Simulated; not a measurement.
# Ba: a line through a two-coordinate scan

Aim: follow the energy of Ba (Fm-3m, No. 225; 1 atom in the cell) along one coordinate, volume per atom, with the other held at c/a of the conventional cell = 1.000.

This is Ba in the fcc structure; at room conditions it is bcc.

Computed with an electronic-structure code (DFT PBE, scalar-relativistic, plane waves, PAW, unless a step's input says otherwise).

28 further runs of the same task are left out: 28 set aside as unsound or not needed.

### 1 The system as given

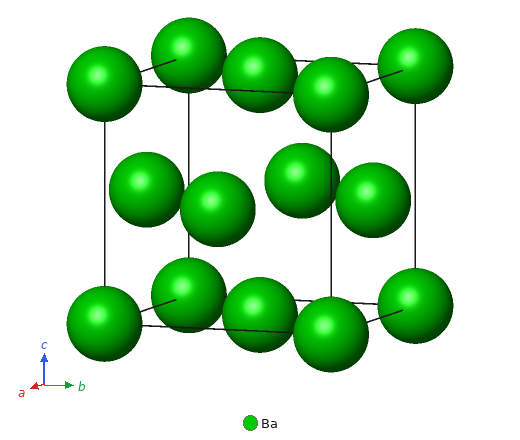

The starting structure, seen slightly off an axis (barium green). Atoms on the faces are drawn again on the opposite ones. The cell drawn here is the conventional one.

Coordinates:

```cif
data_structure
_symmetry_space_group_name_H-M 'P 1'
_symmetry_Int_Tables_number 1
_cell_length_a 4.4864
_cell_length_b 4.4864
_cell_length_c 4.4864
_cell_angle_alpha 60.000
_cell_angle_beta 60.000
_cell_angle_gamma 60.000
_cell_volume 63.85
loop_
_atom_site_label
_atom_site_type_symbol
_atom_site_fract_x
_atom_site_fract_y
_atom_site_fract_z
_atom_site_occupancy
Ba1 Ba 0.00000 0.00000 0.00000 1
```

It goes back to an entry of the Materials Project, which need not be the stable form.

This cell was relaxed beforehand with the same method: volume 63.85 Å³/atom, gap on the mesh none (metal).

### 2 Plan of the line

The energy is mapped over volume and the cell's shape.

- volume per atom: 7 values from 58.74 to 68.96 Å³
- c/a of the conventional cell: 9 values from 0.629 to 1.167

Nothing else is relaxed (symmetry fixes all fractional coordinates). Energies count from the relaxed crystal. Points are written as (first, second).

### 3 The run at (58.74 Å³, 1.000)

input.yaml

```yaml
crystal:
  lattice:
    - [0.0, 3.0853803467, 3.0853803467]
    - [3.0853803467, 0.0, 3.0853803467]
    - [3.0853803467, 3.0853803467, 0.0]
  atoms:
    - { symbol: Ba, position: [0.0, 0.0, 0.0] }
basis:
  ecutwfc: 420
kpoints:
  mp_grid: { grid: [14, 14, 14] }
hamiltonian:
  xc: pbe
scf:
  occupations: { method: gaussian, width: 0.15 }
output:
  forces: true
  stress: true
  eigenvalues: true
```

On the command line:

```sh
dft run input.yaml --threads 1 --pin off --max-ram 2048MiB --backend cpu --events-out ev --progress --plain --runs-dir out
```

Log (excerpt; [...] marks lines left out):

```text
Warning: RAYON_NUM_THREADS=1 ignored (pool sized by the plan → 1); use --threads N
[...]
Pseudopotentials: kind: paw
Pseudopotential: Ba, paw, valence charge 10, recommended cutoff 420 eV (normal), Ba.paw
Functional definition: PBE
[...]
Crystal: 1 atoms, lattice volume = 58.743 Å³
Basis set: ecut = 420 eV, 1139 PW (Γ), exchange–correlation on 60×60×60 points (8 copies of the dense FFT grid, shifted against one another)
Bands: 9, of which v1, the nominal top of the filled ones, is band 5 counted from 1 (4 counted from 0)
Symmetry: 48 space group operations
Space group: Fm-3m (ITA 225), of the structure as read, at distance tolerance 3.9e-5 Å
k-points: 104 of 2744
[...]
SCF iter   1: F=—  HF=-5949.519451 eV  |F-HF|=—  |Δ(HF+E_count)|=         —  Δρ=1.05e-3  dr2=7.61e-4  ethr=1.77e-3  ⟨swp⟩=7.0  Hψ=8780  notcnv=0
[...]
SCF iter   6: F=-5949.519719 eV  HF=-5949.519719 eV  |F-HF|=7.71e-9  |Δ(HF+E_count)|=   4.89e-8  Δρ=4.21e-6  dr2=1.23e-8  ethr=1.00e-9  ⟨swp⟩=5.3  Hψ=5294  notcnv=0
[...]
SCF converged after 6 iterations
Free energy (F): -5949.519719 eV
[...]
E sigma→0 (E₀):  -5949.510612 eV
Entropy (-TS):   -0.018215 eV (-18.215 meV/atom)
Fermi energy:    6.412238 eV
[...]
--- Forces (eV/Å), atoms counted from 1 ---
  atom   1  Ba    -0.00000000    -0.00000000     0.00000000
[...]
--- Stress (GPa, compression-positive) ---
        0.793875       0.000000      -0.000000
        0.000000       0.793875       0.000000
       -0.000000       0.000000       0.793875
  P = ⅓ Tr σ = 0.7939 GPa (7.939 kbar)
--- Band table (eV; the first three rows and the last of 104) ---
  k-point 0: bands = ["-22.3509", "-7.2637", "-7.2637", "-7.2637", "3.6061", "8.2636", "8.2636", "8.2636", "9.9617"]
[...]
```

Wall time 3.3 s (1 thread of AMD EPYC 7R43 (Zen 3), shared host); peak memory 0.48 GiB.

On the map this point reads 12.6 meV/atom.

### 4 Point (60.45 Å³, 1.000)

Changes to input.yaml since step 3:

```diff
@@ -2,5 +2,5 @@
   lattice:
-    - [0.0, 3.0853803467, 3.0853803467]
-    - [3.0853803467, 0.0, 3.0853803467]
-    - [3.0853803467, 3.0853803467, 0.0]
+    - [0.0, 3.114895362, 3.114895362]
+    - [3.114895362, 0.0, 3.114895362]
+    - [3.114895362, 3.114895362, 0.0]
   atoms:
```

On the command line:

```sh
dft run input.yaml --threads 1 --pin off --max-ram 2048MiB --backend cpu --events-out ev --progress --plain --runs-dir out
```

Log (excerpt; [...] marks lines left out):

```text
Warning: RAYON_NUM_THREADS=1 ignored (pool sized by the plan → 1); use --threads N
[...]
Pseudopotentials: kind: paw
Pseudopotential: Ba, paw, valence charge 10, recommended cutoff 420 eV (normal), Ba.paw
Functional definition: PBE
[...]
Crystal: 1 atoms, lattice volume = 60.445 Å³
Basis set: ecut = 420 eV, 1243 PW (Γ), exchange–correlation on 60×60×60 points (8 copies of the dense FFT grid, shifted against one another)
Bands: 9, of which v1, the nominal top of the filled ones, is band 5 counted from 1 (4 counted from 0)
Symmetry: 48 space group operations
Space group: Fm-3m (ITA 225), of the structure as read, at distance tolerance 3.9e-5 Å
k-points: 104 of 2744
[...]
SCF iter   1: F=—  HF=-5949.526492 eV  |F-HF|=—  |Δ(HF+E_count)|=         —  Δρ=1.04e-3  dr2=8.50e-4  ethr=1.77e-3  ⟨swp⟩=7.0  Hψ=8797  notcnv=0
[...]
SCF iter   6: F=-5949.526660 eV  HF=-5949.526660 eV  |F-HF|=5.79e-10  |Δ(HF+E_count)|=   2.63e-8  Δρ=1.13e-6  dr2=1.13e-9  ethr=2.79e-10  ⟨swp⟩=3.2  Hψ=3751  notcnv=0
[...]
SCF converged after 6 iterations
Free energy (F): -5949.526660 eV
[...]
E sigma→0 (E₀):  -5949.517645 eV
Entropy (-TS):   -0.018030 eV (-18.030 meV/atom)
Fermi energy:    6.190921 eV
[...]
--- Forces (eV/Å), atoms counted from 1 ---
  atom   1  Ba     0.00000000     0.00000000    -0.00000000
[...]
--- Stress (GPa, compression-positive) ---
        0.516751      -0.000000      -0.000000
        0.000000       0.516751      -0.000000
        0.000000      -0.000000       0.516751
  P = ⅓ Tr σ = 0.5168 GPa (5.168 kbar)
--- Band table (eV; the first three rows and the last of 104) ---
  k-point 0: bands = ["-22.6234", "-7.5556", "-7.5556", "-7.5556", "3.3901", "8.0088", "8.0088", "8.0088", "9.6516"]
[...]
```

It took 3.5 s on 1 thread of AMD EPYC 7R43 (Zen 3), shared host; peak memory 0.48 GiB.

Energy on the map's scale: 5.7 meV/atom.

### 5 Changing settings: starting moments, basis.precision f64, eigensolver.kind davidson, mixing.algorithm msr1, mixing.beta 0.5, mixing.ndim 8, spin_polarized true

input.yaml

```yaml
crystal:
  lattice:
    - [0.0, 3.114895362, 3.114895362]
    - [3.114895362, 0.0, 3.114895362]
    - [3.114895362, 3.114895362, 0.0]
  atoms:
    - { symbol: Ba, position: [0.0, 0.0, 0.0], spin: 1.0 }
basis:
  ecutwfc: 420
  precision: f64
kpoints:
  mp_grid: { grid: [14, 14, 14] }
hamiltonian:
  xc: pbe
scf:
  occupations: { method: gaussian, width: 0.15 }
  eigensolver: { kind: davidson }
  mixing: { algorithm: msr1, beta: 0.5, ndim: 8 }
output:
  forces: true
  eigenvalues: true
  stress: true
magnetization:
  spin_polarized: true
```

On the command line:

```sh
dft run input.yaml --threads 1 --pin off --max-ram 2048MiB --backend cpu --events-out ev --progress --plain --runs-dir out
```

Log (excerpt; [...] marks lines left out):

```text
Warning: RAYON_NUM_THREADS=1 ignored (pool sized by the plan → 1); use --threads N
[...]
Pseudopotentials: kind: paw
Pseudopotential: Ba, paw, valence charge 10, recommended cutoff 420 eV (normal), Ba.paw
Functional definition: PBE
[...]
Crystal: 1 atoms, lattice volume = 60.445 Å³
Basis set: ecut = 420 eV, 1243 PW (Γ), exchange–correlation on 60×60×60 points (8 copies of the dense FFT grid, shifted against one another)
Bands: 10, of which v1, the nominal top of the filled ones, is band 5 counted from 1 (4 counted from 0)
Symmetry: 48 space group operations
Space group: Fm-3m (ITA 225), of the structure as read, at distance tolerance 3.9e-5 Å
Magnetic group: BNS 225.116 (UNI 1618), of the structure as read, at distance tolerance 3.9e-5 Å
k-points: 104 of 2744
[...]
Starting moments: Σ|m| = 1 μB on 1 of 1 site
[...]
SCF iter   1: F=—  HF=-5949.413358 eV  |F-HF|=—  |Δ(HF+E_count)|=         —  Δρ=1.60e-2 (↑1.60e-2 ↓1.50e-2)  dr2=1.14e-2  dr2_m=1.29e-1  M=0.256 μB ∫|m|=0.256 μB  β_m=0.50  ethr=9.38e-5  ⟨swp⟩=13.5  Hψ=20978  notcnv=8
[...]
WARN: the starting moments were not kept: the SCF closed with an absolute magnetisation of 5.7e-6 μB, where they sum to 1 μB in size (1 site). That is at most 0.1 of that sum. Measured as dr2_m measures the in/out step, that magnetisation stands 1.7e-12 eV from none, at or under the [...]
SCF converged after 13 iterations
Magnetization: 0.0000 μB (5.0000 up, 5.0000 down)
Absolute magnetization: 0.0000 μB (∫|ρ↑−ρ↓|, with the PAW one-centre terms)
Spin contamination: 0.0000 ħ² per cell (⟨S²⟩ above its minimum at these occupations)
Per-site moments (μB) at R_I (Å): [(1.6148081032865598e-6, 1.8171149973542988)]
Free energy (F): -5949.526660 eV
[...]
E sigma→0 (E₀):  -5949.517645 eV
Entropy (-TS):   -0.018030 eV (-18.030 meV/atom)
Fermi energy:    6.190929 eV
[...]
--- Forces (eV/Å), atoms counted from 1 ---
  atom   1  Ba    -0.00000000    -0.00000000     0.00000000
[...]
--- Stress (GPa, compression-positive) ---
        0.516694       0.000000      -0.000000
        0.000000       0.516694       0.000000
       -0.000000      -0.000000       0.516694
  P = ⅓ Tr σ = 0.5167 GPa (5.167 kbar)
--- Band table (eV; the first three rows and the last of 208) ---
  k-point 0 ↑: bands = ["-22.6234", "-7.5556", "-7.5556", "-7.5556", "3.3901", "8.0088", "8.0088", "8.0088", "9.6516", "9.6516"]
[...]
```

It took 15 s on 1 thread of AMD EPYC 7R43 (Zen 3), shared host; peak memory 0.45 GiB.

```csv
run,ending,energy change,pressure (GPa),gap (eV),force (eV/Å),cycles,time
step 4,converged,0,0.5,0.00,0.00,6,3.5 s
variant,converged,0.0 meV/atom,0.5,0.00,0.00,13,15 s
```

With the changed spin polarisation, arithmetic precision, solver and mixing the energy stays within 0.5 meV/atom: no moment survives, so both runs end on the same non-magnetic state.

### 6 Grid point (62.15 Å³, 1.000)

Changes to input.yaml since step 4:

```diff
@@ -2,5 +2,5 @@
   lattice:
-    - [0.0, 3.114895362, 3.114895362]
-    - [3.114895362, 0.0, 3.114895362]
-    - [3.114895362, 3.114895362, 0.0]
+    - [0.0, 3.1438782593, 3.1438782593]
+    - [3.1438782593, 0.0, 3.1438782593]
+    - [3.1438782593, 3.1438782593, 0.0]
   atoms:
```

On the command line:

```sh
dft run input.yaml --threads 1 --pin off --max-ram 2048MiB --backend cpu --events-out ev --progress --plain --runs-dir out
```

Log (excerpt; [...] marks lines left out):

```text
Warning: RAYON_NUM_THREADS=1 ignored (pool sized by the plan → 1); use --threads N
[...]
Pseudopotentials: kind: paw
Pseudopotential: Ba, paw, valence charge 10, recommended cutoff 420 eV (normal), Ba.paw
Functional definition: PBE
[...]
Crystal: 1 atoms, lattice volume = 62.148 Å³
Basis set: ecut = 420 eV, 1243 PW (Γ), exchange–correlation on 60×60×60 points (8 copies of the dense FFT grid, shifted against one another)
Bands: 9, of which v1, the nominal top of the filled ones, is band 5 counted from 1 (4 counted from 0)
Symmetry: 48 space group operations
Space group: Fm-3m (ITA 225), of the structure as read, at distance tolerance 4.0e-5 Å
k-points: 104 of 2744
[...]
SCF iter   1: F=—  HF=-5949.530694 eV  |F-HF|=—  |Δ(HF+E_count)|=         —  Δρ=1.04e-3  dr2=9.33e-4  ethr=1.77e-3  ⟨swp⟩=7.1  Hψ=8838  notcnv=0
[...]
SCF iter   6: F=-5949.530780 eV  HF=-5949.530780 eV  |F-HF|=5.26e-10  |Δ(HF+E_count)|=   3.20e-8  Δρ=1.13e-6  dr2=1.21e-9  ethr=3.38e-10  ⟨swp⟩=3.3  Hψ=4020  notcnv=0
[...]
SCF converged after 6 iterations
Free energy (F): -5949.530780 eV
[...]
E sigma→0 (E₀):  -5949.521771 eV
Entropy (-TS):   -0.018018 eV (-18.018 meV/atom)
Fermi energy:    5.981509 eV
[...]
--- Forces (eV/Å), atoms counted from 1 ---
  atom   1  Ba    -0.00000000    -0.00000000     0.00000000
[...]
--- Stress (GPa, compression-positive) ---
        0.262492       0.000000      -0.000000
        0.000000       0.262492       0.000000
       -0.000000      -0.000000       0.262492
  P = ⅓ Tr σ = 0.2625 GPa (2.625 kbar)
--- Band table (eV; the first three rows and the last of 104) ---
  k-point 0: bands = ["-22.8842", "-7.8334", "-7.8334", "-7.8334", "3.1876", "7.7663", "7.7663", "7.7663", "9.3568"]
[...]
```

Run time: 3.8 s. Hardware: 1 thread of AMD EPYC 7R43 (Zen 3), shared host; peak memory 0.49 GiB.

That is 1.5 meV/atom from the zero.

(Part 1 of 2 ends here.)
